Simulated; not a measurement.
# Phonon dispersion of Ba

Ba in the cubic space group Pm3̄m, with a = 3.705 Å. The phonons were computed with LDA by linear response on a 4 × 4 × 4 mesh of wavevectors (a plane-wave cutoff of 770 eV and 12 × 12 × 12 k-points), at the computed lattice constants.

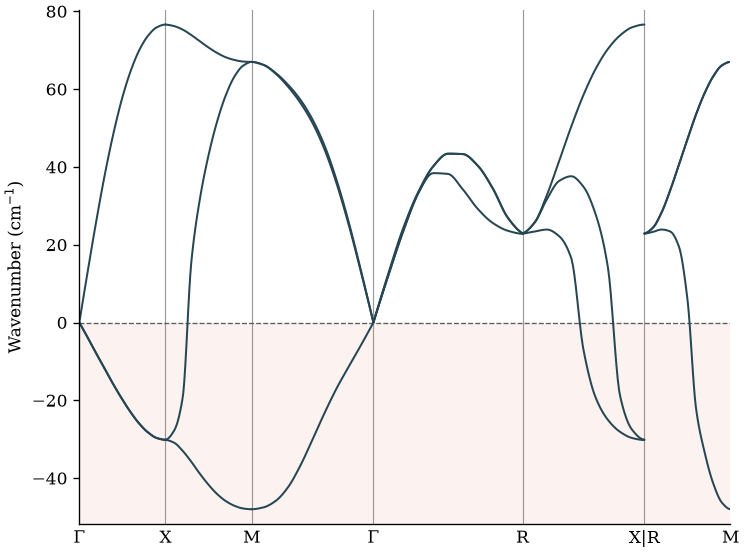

What lies below zero in the plot are imaginary frequencies. Two branches dip below zero; the softest mode has 48.0i cm⁻¹, at M. In the harmonic approximation the energy therefore falls when the atoms are displaced along that mode, so this structure of Ba isn't a minimum of the energy with LDA. Interpolated over the whole Brillouin zone, roughly 28 % of the modes are imaginary. Vibrations at finite temperature, which this calculation leaves out, can still hold such a structure together.

This is not the usual form of Ba, which has the space group Im3̄m.

Run time: 4.8 min on 4 threads of Arm Neoverse V2, shared host (DFPT phonons, LDA, Ba, 1 atom, k-mesh 12×12×12, cutoff 770 eV, q-mesh 4×4×4).
